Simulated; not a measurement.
# Sn3GeSe4: a closer look at a trial structure, part 2 of 4

The task, for Sn3GeSe4: compute bands, density of states and charges, repeat the electronic structure at other levels of theory and fit an equation of state.

DFT PBE, scalar-relativistic, plane waves, PAW.

**3. The same geometry with r2SCAN**

File input.yaml:

```yaml
crystal:
  lattice:
    - [4.2222483647, -5.9672334615, 0.0]
    - [4.2222483647, 5.9672334615, 0.0]
    - [0.0, 0.0, 4.2168134049]
  atoms:
    - { symbol: Sn, position: [0.0, 0.5, 0.0] }
    - { symbol: Sn, position: [0.5, 0.0, 0.0] }
    - { symbol: Sn, position: [0.5, 0.5, 0.5] }
    - { symbol: Ge, position: [0.0, 0.0, 0.5] }
    - { symbol: Se, position: [0.7616905033, 0.7616905033, 0.0] }
    - { symbol: Se, position: [0.2383094967, 0.2383094967, 0.0] }
    - { symbol: Se, position: [0.7558479086, 0.2441520914, 0.5] }
    - { symbol: Se, position: [0.2441520914, 0.7558479086, 0.5] }
basis:
  ecutwfc: 500
kpoints:
  mp_grid: { grid: [6, 6, 10] }
  band_path:
    path:
      - [[0.0, 0.0, 0.0], [-0.5, 0.5, 0.0], [-0.3751646, 0.6248354, 0.0]]
      - [[0.3751646, 0.3751646, 0.0], [0.0, 0.0, 0.0], [0.0, 0.0, 0.5], [0.3751646, 0.3751646, 0.5]]
      - [[-0.3751646, 0.6248354, 0.5], [-0.5, 0.5, 0.5], [-0.5, 0.5, 0.0]]
      - [[0.0, 0.0, 0.0], [0.0, 0.5, 0.0], [0.0, 0.5, 0.5], [0.0, 0.0, 0.5], [-0.5, 0.5, 0.5]]
    npoints: 14
hamiltonian:
  xc: r2scan
scf:
  occupations: { method: gaussian, width: 0.1 }
  n_extra_bands: 20
output:
  forces: true
  stress: true
  eigenvalues: true
  populations: true
  dos: { projected: true, de: 0.02, nscf_kmesh: { grid: [8, 8, 12] } }
  bader: true
  write_density: true
  write_potential: true
  elf: true
  volumetric_format: npy
```

Started as:

```sh
$ dft run input.yaml --threads 1 --pin off --max-ram 2560MiB --backend cpu --events-out ev --progress --plain --runs-dir out
```

The program printed:

```text
Warning: RAYON_NUM_THREADS=1 ignored (pool sized by the plan → 1); use --threads N
scf.n_extra_bands = 20 over 60 filled bands (N_el = 120.0): the run solves 80 bands
Engine: dft, aarch64-unknown-linux-gnu
Pseudopotentials: kind: paw
Pseudopotential: Sn, paw, valence charge 14, recommended cutoff 500 eV (meta_gga), Sn.paw
Pseudopotential: Ge, paw, valence charge 14, recommended cutoff 500 eV (meta_gga), Ge.paw
Pseudopotential: Se, paw, valence charge 16, recommended cutoff 500 eV (meta_gga), Se.paw
Functional definition: r2SCAN
  parameter k0 = 0.174
  parameter k1 = 0.065
  parameter a1 = 4.9479
  exchange = r2scan_x(k0 = k0, k1 = k1, a1 = a1)
  correlation = r2scan_c
Crystal: 8 atoms, lattice volume = 212.486 Å³
Basis set: ecut = 500 eV, 5425 PW (Γ), exchange–correlation on 216×216×128 points (64 copies of the dense FFT grid, shifted against one another)
Bands: 80, of which v1, the nominal top of the filled ones, is band 60 counted from 1 (59 counted from 0)
Symmetry: 8 space group operations
Space group: Cmmm (ITA 65), of the structure as read, at distance tolerance 6.0e-5 Å
k-points: 78 of 360
Non-local potential: Sn, projectors of the file, l = 0: 2, l = 1: 2, l = 2: 2, l = 3: 2
Non-local potential: Ge, projectors of the file, l = 0: 2, l = 1: 2, l = 2: 3, l = 3: 1
Non-local potential: Se, projectors of the file, l = 0: 2, l = 1: 2, l = 2: 3, l = 3: 1
PAW form: soft (Blöchl's): semilocal exchange-correlation on the pseudo side does not see the compensation charge
PAW frozen core: Sn, regenerated for the run's functional (the file was generated under x = pbe(κ = 0.804, μ = 0.2195149727645171), c = pbe(β = 0.06672455060314922))
PAW frozen core: Ge, regenerated for the run's functional (the file was generated under x = pbe(κ = 0.804, μ = 0.2195149727645171), c = pbe(β = 0.06672455060314922))
PAW frozen core: Se, regenerated for the run's functional (the file was generated under x = pbe(κ = 0.804, μ = 0.2195149727645171), c = pbe(β = 0.06672455060314922))
PAW one-centre angular grid: Sn, 590 points (default); XC on 249 of its mesh's 2787 points in the sphere
PAW one-centre angular grid: Ge, 590 points (default); XC on 160 Gauss nodes
PAW one-centre angular grid: Se, 590 points (default); XC on 160 Gauss nodes
Initial density: superposition of atomic densities (neutral atoms: chi_scale 0, normalization atom), corrected by the library's trained network
Initial wavefunctions: pseudopotential atomic-orbital guess
Functional: x = r2scan, c = r2scan; τ floored in thin density (d = 2e-4 eV/Å³)
SCF iter   1: F=—  HF=-44333.904600 eV  |F-HF|=—  |Δ(HF+E_count)|=         —  Δρ=4.98e-3  dr2=7.52e-2  dr2_τ=8.37e-3  ethr=1.77e-3  ⟨swp⟩=6.8  Hψ=24846  notcnv=0  defer=306
preconditioner: auto → Kerker (q_TF=auto, 2.480 Å⁻¹)  [metal: Δε(μ)=0.013 eV  Ē_g=10.991 eV  σ=0.100 eV  W_gap=0.07  n_scr=56 (ndim 8)  ℏωp=16.1 eV  f_vac=0.016  D(μ)=0.18/eV (n_scr^D=0)]
SCF iter   2: F=—  HF=-44333.925444 eV  |F-HF|=—  |Δ(HF+E_count)|=   2.08e-2  Δρ=2.68e-3  dr2=2.76e-2  dr2_τ=3.16e-4  ethr=6.26e-5  ⟨swp⟩=2.0  Hψ=10474  notcnv=0  defer=925
SCF iter   3: F=—  HF=-44333.922328 eV  |F-HF|=—  |Δ(HF+E_count)|=   3.12e-3  Δρ=1.19e-3  dr2=6.12e-3  dr2_τ=4.04e-5  ethr=2.30e-5  ⟨swp⟩=2.0  Hψ=5991  notcnv=0  defer=925
SCF iter   4: F=—  HF=-44333.921760 eV  |F-HF|=—  |Δ(HF+E_count)|=   5.68e-4  Δρ=3.94e-4  dr2=4.87e-4  dr2_τ=5.39e-6  ethr=5.10e-6  ⟨swp⟩=2.0  Hψ=8240  notcnv=0  defer=925
SCF iter   5: F=—  HF=-44333.921798 eV  |F-HF|=—  |Δ(HF+E_count)|=   3.76e-5  Δρ=1.28e-4  dr2=1.11e-4  dr2_τ=6.28e-7  ethr=4.06e-7  ⟨swp⟩=2.0  Hψ=8235  notcnv=0  defer=925
SCF iter   6: F=—  HF=-44333.921776 eV  |F-HF|=—  |Δ(HF+E_count)|=   2.13e-5  Δρ=6.43e-5  dr2=2.68e-5  dr2_τ=1.87e-7  ethr=9.27e-8  ⟨swp⟩=2.0  Hψ=8232  notcnv=0  defer=925
SCF iter   7: F=—  HF=-44333.921854 eV  |F-HF|=—  |Δ(HF+E_count)|=   7.80e-5  Δρ=3.68e-5  dr2=6.45e-6  dr2_τ=1.14e-7  ethr=2.23e-8  ⟨swp⟩=2.0  Hψ=9831  notcnv=0  defer=943
SCF iter   8: F=—  HF=-44333.921852 eV  |F-HF|=—  |Δ(HF+E_count)|=   2.02e-6  Δρ=1.68e-5  dr2=1.16e-6  dr2_τ=8.31e-9  ethr=5.37e-9  ⟨swp⟩=2.3  Hψ=9387  notcnv=0  defer=946
SCF iter   9: F=—  HF=-44333.921853 eV  |F-HF|=—  |Δ(HF+E_count)|=   2.09e-7  Δρ=5.21e-6  dr2=1.24e-7  dr2_τ=1.50e-9  ethr=9.66e-10  ⟨swp⟩=2.0  Hψ=6680  notcnv=0  defer=946
SCF iter  10: F=-44333.921853 eV  HF=-44333.921853 eV  |F-HF|=3.78e-9  |Δ(HF+E_count)|=   1.57e-9  Δρ=1.46e-6  dr2=7.13e-9  dr2_τ=1.35e-10  ethr=8.33e-11  ⟨swp⟩=16.8  Hψ=45253  notcnv=0
SCF 1 converged in 10 iterations: F = -44333.921853 eV  dr2 = 7.13e-9
NSCF: frozen V_eff on 158 k-points
NSCF: frozen V_eff on 147 k-points
SCF converged after 10 iterations
Free energy (F): -44333.921853 eV
Harris-Foulkes:  -44333.921853 eV  (|F-HF|=3.78e-9)
Internal energy: -44333.920971 eV  (E = F + TS)
E sigma→0 (E₀):  -44333.921412 eV
Entropy (-TS):   -0.000882 eV (-0.110 meV/atom)
Fermi energy:    9.001597 eV
--- Per-component energies (eV) ---
  E_band       = -2057.950606
  E_kinetic    = 1134.031528
  E_local      = -14736.474230  (includes V_loc(G=0)·N_el)
  E_nonlocal   = -2067.201772
  E_hartree    = 7464.854792
  E_xc         = -1587.926167
  E_vxc        = -804.869656  (∫ρ·V_xc dr)
  E_paw        = -22192.833029  (= ΣΔE_a)
  E_vpaw       = -557.560637  (= ΣTr[D̂ρ^β])
  E_aug_tail   = -0.000812  (compensation charges beyond the density's cutoff)
  E_vtau       = 44.410787  (kinetic-family band-sum trace: ∫τ·v_τ [+ j·A + Jᵃ·Aᵃ] dr)
  E_ewald      = -12342.432394
  E_core_change = -5.938887  (= ΣΔE_core)
  E_smearing   = -0.000882  (= −TS)
  E_closure    = -0.000000  (closes the sum)
  Σ components = -44333.921853   (vs F -44333.921853, Δ=0.00e0)
--- Forces (eV/Å), atoms counted from 1 ---
  atom   1  Sn    -0.00000000    -0.00000000     0.00000000
  atom   2  Sn    -0.00000000     0.00000000     0.00000000
  atom   3  Sn     0.00000000     0.00000000     0.00000000
  atom   4  Ge     0.00000000     0.00000000     0.00000000
  atom   5  Se    -0.02967209     0.00000000     0.00000000
  atom   6  Se     0.02967209     0.00000000     0.00000000
  atom   7  Se     0.00000000     0.02130640     0.00000000
  atom   8  Se     0.00000000    -0.02130640     0.00000000
  max |Σ_I F_I| component: 3.47e-18 eV/Å
--- Stress (GPa, compression-positive) ---
       -1.113814       0.000000       0.000000
        0.000000      -1.131734       0.000000
        0.000000       0.000000      -1.110312
  P = ⅓ Tr σ = -1.1186 GPa (-11.186 kbar)
--- Band table (eV; the first three rows and the last of 78) ---
  k-point 0: bands = ["-39.8245", "-39.8245", "-39.8220", "-39.8219", "-39.8204", "-39.8203", "-39.8183", "-39.8183", "-39.8183", "-39.8183", "-39.8071", "-39.8070", "-39.8035", "-39.8035", "-39.8032", "-39.8032", "-39.8030", "-39.8030", "-39.8002", "-39.8001", "-17.0936", "-17.0912", "-17.0884", "-17.0883", "-17.0870", "-13.8011", "-13.7891", "-13.7878", "-13.7874", "-13.7864", "-13.5579", "-13.5502", "-13.5474", "-13.5463", "-13.5371", "-13.5363", "-13.5335", "-13.5319", "-13.5309", "-13.5296", "-5.7931", "-4.7608", "-4.7115", "-4.4494", "-0.1202", "0.3825", "2.2426", "3.0136", "3.6434", "4.8855", "4.8968", "6.4005", "6.4011", "6.4015", "6.6589", "6.6731", "6.6811", "6.7007", "8.8911", "8.9623", "9.0033", "9.6532", "9.7958", "9.9390", "10.1106", "10.2325", "12.1955", "13.1309", "13.1465", "13.1694", "14.4649", "14.4659", "15.1330", "15.1387", "15.1483", "15.2508", "17.3984", "17.3991", "17.7798", "17.7910"]
  k-point 1: bands = ["-39.8245", "-39.8245", "-39.8220", "-39.8218", "-39.8204", "-39.8203", "-39.8183", "-39.8183", "-39.8183", "-39.8183", "-39.8071", "-39.8070", "-39.8035", "-39.8035", "-39.8032", "-39.8032", "-39.8030", "-39.8030", "-39.8002", "-39.8000", "-17.0934", "-17.0914", "-17.0883", "-17.0883", "-17.0871", "-13.7998", "-13.7887", "-13.7885", "-13.7882", "-13.7864", "-13.5570", "-13.5488", "-13.5482", "-13.5464", "-13.5379", "-13.5361", "-13.5334", "-13.5324", "-13.5314", "-13.5293", "-5.7409", "-4.7295", "-4.6845", "-4.4425", "-0.0670", "0.4592", "2.0113", "3.0823", "3.3022", "4.9790", "5.1717", "6.1054", "6.1602", "6.3424", "6.4619", "6.4653", "6.4956", "6.7205", "8.2003", "8.7722", "9.2914", "9.4787", "10.3336", "10.3693", "10.7315", "11.3593", "12.4194", "12.6366", "12.6451", "13.1182", "14.0145", "14.1963", "14.9892", "15.1984", "15.2151", "15.4909", "17.4243", "17.4495", "17.6396", "18.0858"]
  k-point 2: bands = ["-39.8245", "-39.8245", "-39.8219", "-39.8218", "-39.8203", "-39.8203", "-39.8183", "-39.8183", "-39.8183", "-39.8183", "-39.8071", "-39.8070", "-39.8035", "-39.8035", "-39.8032", "-39.8032", "-39.8030", "-39.8030", "-39.8001", "-39.8000", "-17.0931", "-17.0920", "-17.0883", "-17.0877", "-17.0873", "-13.7964", "-13.7915", "-13.7891", "-13.7874", "-13.7862", "-13.5552", "-13.5532", "-13.5456", "-13.5435", "-13.5403", "-13.5355", "-13.5336", "-13.5331", "-13.5327", "-13.5281", "-5.5898", "-4.6450", "-4.6121", "-4.4360", "0.0693", "0.6846", "1.5649", "2.6211", "3.2852", "5.1917", "5.2276", "5.3014", "5.7108", "5.8555", "5.8593", "6.0553", "6.6174", "7.3581", "7.7624", "8.1828", "9.5688", "9.9721", "11.2559", "11.5424", "11.5696", "11.7367", "11.9473", "12.6824", "12.6858", "13.0088", "13.0571", "14.0907", "14.7214", "15.1556", "15.4615", "16.3435", "16.7754", "16.7944", "17.5075", "17.5700"]
  k-point 77: bands = ["-39.8246", "-39.8245", "-39.8219", "-39.8217", "-39.8203", "-39.8203", "-39.8184", "-39.8184", "-39.8183", "-39.8182", "-39.8070", "-39.8070", "-39.8036", "-39.8035", "-39.8032", "-39.8032", "-39.8030", "-39.8030", "-39.8000", "-39.7999", "-17.0936", "-17.0924", "-17.0882", "-17.0877", "-17.0862", "-13.7999", "-13.7920", "-13.7916", "-13.7861", "-13.7809", "-13.5656", "-13.5497", "-13.5465", "-13.5420", "-13.5371", "-13.5370", "-13.5353", "-13.5328", "-13.5298", "-13.5225", "-4.7581", "-4.7210", "-4.4613", "-4.4374", "-0.1931", "0.3861", "2.0276", "2.7333", "3.0116", "3.0139", "4.8761", "4.8850", "4.8987", "4.9078", "6.6481", "6.6793", "6.6877", "6.7138", "8.9142", "8.9394", "9.0192", "9.6155", "9.7790", "9.9406", "10.1178", "10.2198", "12.1909", "12.2145", "14.0357", "14.2285", "14.2994", "14.7033", "15.2816", "15.2995", "17.7780", "17.7996", "19.4124", "19.5417", "19.5638", "19.6755"]
--- Löwdin populations: 8 sites ---
  site symbol       q [e]
     0     Sn     13.5876
     1     Sn     13.5876
     2     Sn     13.5631
     3     Ge     13.7548
     4     Se     16.3128
     5     Se     16.3128
     6     Se     16.3263
     7     Se     16.3263
  spilling = 0.001906 (of n_electrons = 120.000000)
--- Bader charges: 8 sites ---
  site symbol  charge [e]  shift [e]
     0     Sn      0.9286     0.0000
     1     Sn      0.9286     0.0000
     2     Sn      0.9152     0.0000
     3     Ge      0.7170     0.0000
     4     Se     -0.8584     0.0000
     5     Se     -0.8584     0.0000
     6     Se     -0.8863     0.0000
     7     Se     -0.8863     0.0000
  estimated error of the sums over rays = 1.9e-4 e
```

Run time: 10 min. Hardware: 1 thread of Arm Neoverse V2, shared host; peak memory 2.3 GiB.

By site:

```tsv
atom	Löwdin electrons	Bader charge (e)	Bader volume (Å³)
Sn1	13.59	+0.93	23.4
Sn2	13.59	+0.93	23.4
Sn3	13.56	+0.92	24.8
Ge4	13.75	+0.72	20.1
Se5	16.31	-0.86	30.3
Se6	16.31	-0.86	30.3
Se7	16.33	-0.89	30.1
Se8	16.33	-0.89	30.1
```

The Löwdin counts miss 0.23 of the 120 electrons, which the atomic orbitals do not span, so they are no charges.

bands.tsv at the labelled points (eV, zero at the Fermi level; the bands nearest the Fermi level):

```
point  band 57  band 58  band 59  band 60  band 61  band 62  band 63  band 64
    Γ    -2.32    -2.30    -0.11    -0.04     0.00     0.65     0.79     0.94
    Y    -2.23    -1.90    -1.10    -0.74     1.09     1.22     1.25     1.74
   C0    -2.09    -1.87    -1.65    -0.43     0.84     1.38     1.61     1.99
   Σ0    -2.09    -1.87    -1.65    -0.43     0.84     1.38     1.61     1.99
    Γ    -2.32    -2.30    -0.11    -0.04     0.00     0.65     0.79     0.94
    Z    -1.36    -1.06    -0.98    -0.74     1.06     1.07     1.23     1.23
   A0    -2.64    -2.62    -0.97    -0.45     0.40     0.62     1.50     1.59
   E0    -2.64    -2.62    -0.97    -0.45     0.40     0.62     1.50     1.59
    T    -2.31    -2.29    -0.09    -0.06     0.02     0.61     0.78     0.94
    Y    -2.23    -1.90    -1.10    -0.74     1.09     1.22     1.25     1.74
    Γ    -2.32    -2.30    -0.11    -0.04     0.00     0.65     0.79     0.94
    S    -2.46    -2.40    -1.41    -1.00     1.93     2.01     2.01     2.16
    R    -2.78    -2.67    -2.50    -2.24     2.62     2.69     2.72     2.79
    Z    -1.36    -1.06    -0.98    -0.74     1.06     1.07     1.23     1.23
    T    -2.31    -2.29    -0.09    -0.06     0.02     0.61     0.78     0.94
```

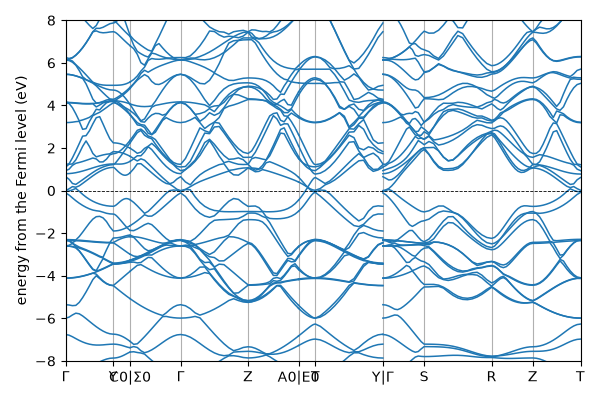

Bands along the path. Deeper bands lie below the window drawn.

Counts of states by energy window (eV from the Fermi level), total and by projection:

```
from  to  total  Sn 5s  Sn 5p  Ge 4p  Se 4p
  -8  -7   4.40   2.69   0.09   0.04   1.18
  -7  -6   0.64   0.34   0.02   0.00   0.15
  -6  -5   1.86   0.09   0.53   0.19   1.02
  -5  -4   4.79   0.12   1.11   0.47   3.00
  -4  -3   6.51   0.17   1.17   0.45   4.56
  -3  -2   5.52   0.25   0.65   0.21   4.18
  -2  -1   3.86   0.67   0.46   0.17   2.28
  -1   0   1.48   0.35   0.23   0.06   0.75
   0   1   2.11   0.03   1.01   0.60   0.19
   1   2   5.29   0.08   2.93   1.14   0.67
   2   3   4.40   0.08   2.37   0.62   0.98
   3   4   6.62   0.07   2.78   0.85   1.55
   4   5   4.87   0.03   1.87   0.59   1.34
   5   6   4.13   0.01   1.14   0.21   0.77
```

Below -8 eV lie 91 or so more states.

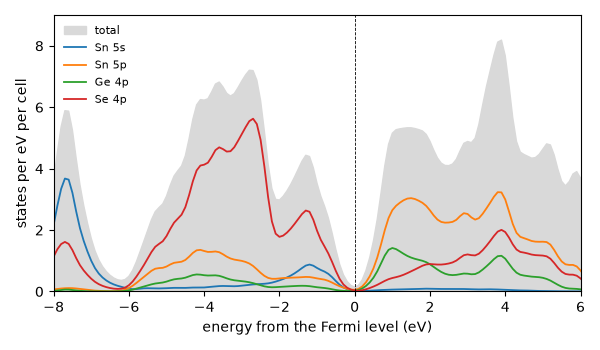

Total and projected density of states, smoothed over about 0.40 eV.

Axes a, b and c in the maps are those of this run's conventional cell (a, b, c = 8.444, 11.934, 4.217 Å).

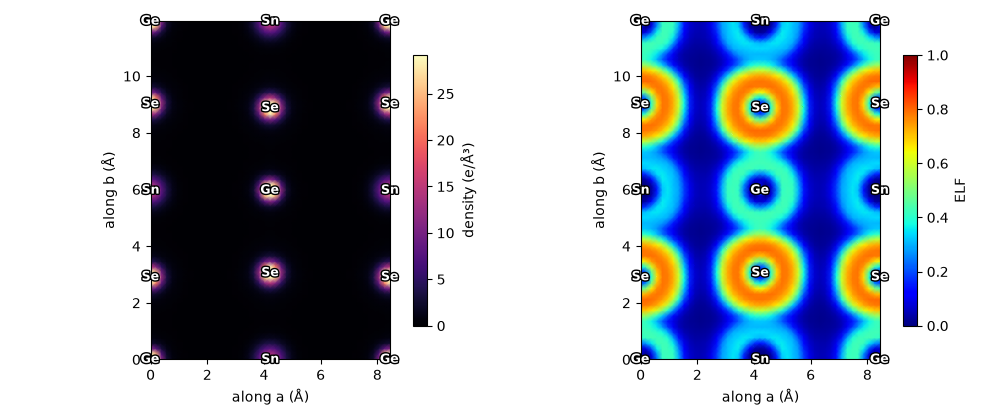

Density (left) and ELF (right) in a lattice plane of the grid's cell (edges 8.44 and 11.93 Å, at 0.500 of the third edge), which holds Sn and Ge and Se. Only atoms in the plane are labelled; the density scale stops at 29.16 e/Å³. Both are smooth fields of the valence electrons: close to the nuclei they are not physical.

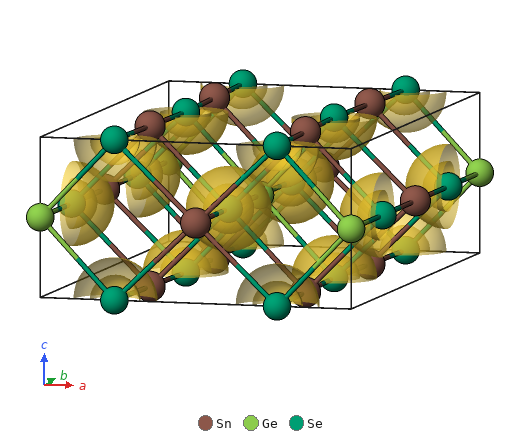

Surface of ELF = 0.74, drawn in one cell.

Maxima of ELF outside the ion cores: 0.80 in the shell around Se, 0.9 Å from Se.

**4. Comparison of the levels of theory**

```tsv
level	gap (eV)	pressure (GPa)	CPU time	against the first
PBE	0.00	0.0	5.7 min	× 1
r2SCAN	0.00	-1.1	10 min	× 1.8
```

All at the geometry relaxed with the first.

[end of part 2 of 4]
